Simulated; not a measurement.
**C₂H₇Si₂: single-point calculation**

The run: single-point calculation of C₂H₇Si₂, multiplicity 2. Method and program: UKS SVWN5/cc-pVTZ.

Some settings of this run were made unusual or wrong on purpose. The geometry comes from this level: PBE0-D4/def2-TZVP.

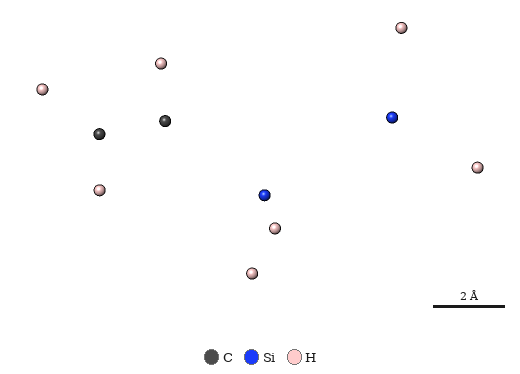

*The structure as given in the input (stick view, seen at a tilt). Sticks are drawn by distance; a stretched bond gets none, so the picture shows separate pieces.*

The input
```yaml
crystal:
  periodic: [false, false, false]
  atoms:
    - {symbol: C, position_ang: [-1.958221, 3.603768, 0.494986]}
    - {symbol: C, position_ang: [-0.186059, 2.166128, -0.559073]}
    - {symbol: Si, position_ang: [1.227210, -0.634886, 1.028832]}
    - {symbol: Si, position_ang: [0.066054, -4.306473, -1.113278]}
    - {symbol: H, position_ang: [-2.774836, 5.216824, -0.478115]}
    - {symbol: H, position_ang: [-2.670159, 3.231996, 2.384271]}
    - {symbol: H, position_ang: [0.446575, 2.637382, -2.460000]}
    - {symbol: H, position_ang: [4.036943, -0.399965, 1.104523]}
    - {symbol: H, position_ang: [0.274780, -0.777537, 3.671728]}
    - {symbol: H, position_ang: [0.433959, -4.167244, -3.901746]}
    - {symbol: H, position_ang: [1.227532, -6.677139, -0.133200]}
basis:
  gaussian: {orbitals: cc-pVTZ}
magnetization: {spin_polarized: true, initial_magnetization: 1}
hamiltonian: {xc: {name: SVWN5}}
scf: {lower_state_search: light}
output: {forces: true}
```

Run on 4 threads of Intel Xeon @ 2.50GHz, 15 GiB of memory available, shared host.

Run as:
```bash
dft run in.yaml --threads 4 --pin off --events-out ev --progress --plain --max-ram 10444MiB
```

The program's output
```
Functional definition: SVWN5
  name "SVWN5"
  cite "Dirac, Proc. Camb. Phil. Soc. 26, 376 (1930) doi:10.1017/S0305004100016108"
  cite "Slater, Phys. Rev. 81, 385 (1951) doi:10.1103/PhysRev.81.385"
  cite "Vosko, Wilk & Nusair, Can. J. Phys. 58, 1200 (1980) doi:10.1139/p80-159"
  exchange = slater_x
  correlation = vwn5_c
1298 factors; their error is unknown
mean field evaluation 1: about -17808.8820 eV, gradient 3.7e1 eV
mean field evaluation 2: about -17445.6619 eV, gradient 1.3e2 eV
mean field evaluation 4: about -17660.1049 eV, gradient 7.5e1 eV
mean field evaluation 8: about -17824.4599 eV, gradient 2.7e0 eV
mean field evaluation 16: about -17824.7278 eV, gradient 5.7e-5 eV
mean field evaluation 32: about -17824.3263 eV, gradient 1.4e0 eV
mean field evaluation 64: about -17821.8814 eV, gradient 1.3e1 eV
mean field evaluation 96: about -17824.3074 eV, gradient 2.2e0 eV
mean field evaluation 128: about -17824.1585 eV, gradient 2.0e0 eV
mean field evaluation 160: about -17824.6823 eV, gradient 1.3e-1 eV
mean field -17824.72780532 eV, -655.0466648112 hartree, gradient 1.5e-5 eV, S^2 2.079745; 12 other end points of the search recorded, 0 dependent functions left out
the calculation of the forces begins
reference -17824.72787095 eV, -655.0466672229 hartree; 24, 23 occupied and 202, 203 virtual orbitals, 1298 factors
Total energy: -17824.72787095 eV, -655.0466672229 hartree
Atom 0 at    -1.958221     3.603768     0.494986 Å, force    -0.144777     0.222707    -0.105705 eV/Å
Atom 1 at    -0.186059     2.166128    -0.559073 Å, force    -0.506921     1.276208    -0.974426 eV/Å
Atom 2 at     1.227210    -0.634886     1.028832 Å, force     0.656143     0.306241     1.001461 eV/Å
Atom 3 at     0.066054    -4.306473    -1.113278 Å, force     0.920515    -0.930772    -0.783164 eV/Å
Atom 4 at    -2.774836     5.216824    -0.478115 Å, force     0.979083    -2.031020     1.315724 eV/Å
Atom 5 at    -2.670159     3.231996     2.384271 Å, force     0.897796     0.499746    -2.413712 eV/Å
Atom 6 at     0.446575     2.637382    -2.460000 Å, force    -0.955935    -0.474820     2.453505 eV/Å
Atom 7 at     4.036943    -0.399965     1.104523 Å, force    -1.533474    -0.127982    -0.007925 eV/Å
Atom 8 at     0.274780    -0.777537     3.671728 Å, force     0.522737     0.085737    -1.394277 eV/Å
Atom 9 at     0.433959    -4.167244    -3.901746 Å, force    -0.199516    -0.116257     1.487749 eV/Å
Atom 10 at     1.227532    -6.677139    -0.133200 Å, force    -0.635651     1.290211    -0.579229 eV/Å
Dipole moment:    -0.489451     0.028121    -0.078504 e Å
```

Outcome

```tsv
quantity	value
outcome	converged
total energy	−17824.7279 eV
⟨S²⟩	2.080
SCF solution under orbital rotations	stable
largest force (length of the vector)	2.676 eV/Å
dipole moment	2.38 D
wall time	12 s (CPU time 35 s)
peak memory	0.55 GiB
```

What went wrong

A setting was made wrong on purpose: the coordinates are scaled as if typed in the wrong unit. The run converged all the same; its numbers are those of the faulty input and shouldn't be used. ⟨S²⟩ is 2.08 against 0.75 for a pure state: the solution is spin-contaminated.
